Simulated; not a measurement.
# How the atoms sit in Ca₄Al₆O₁₃

Ca₄Al₆O₁₃, cubic, space group I4̄3m (No. 217), a = 8.794 Å. This is the relaxed structure, by r²SCAN.

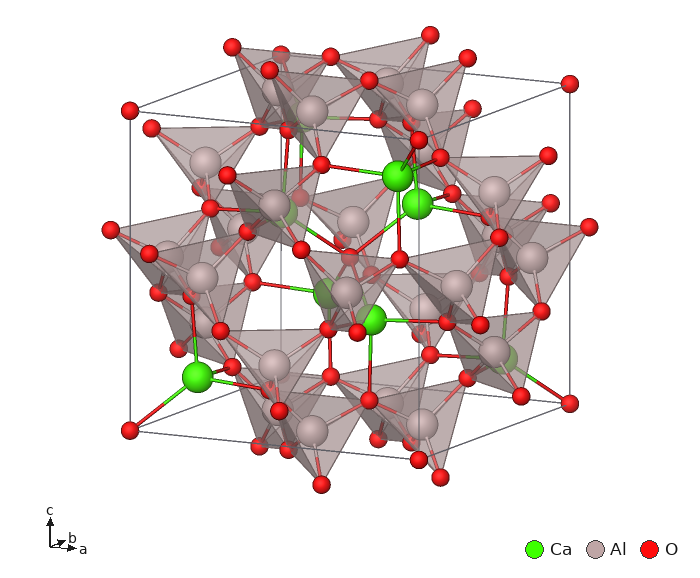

The Al atoms sit inside the shaded polyhedra. The frame is the conventional cell. Atoms beyond the cell are drawn where they complete the neighbours of those inside.

Each Ca has four O neighbours, 2.26–2.34 Å away. Around each Al lie four O, at the corners of a tetrahedron, 1.75 Å away. The AlO₄ tetrahedra share corners with one another. Taken together, the bonds run through the whole crystal in three dimensions.

The conventional cell holds 2 formula units in 680.2 Å³, which makes a density of 2.59 g/cm³. The structure is taken as given: this run doesn't tell whether it is the form that the compound takes at room conditions.

The run (cell relaxation, r2SCAN, Ca4Al6O13, 23 atoms, k-mesh 5×5×5, cutoff 500 eV) took 42 s on 4 threads of Arm Neoverse V2, shared host.
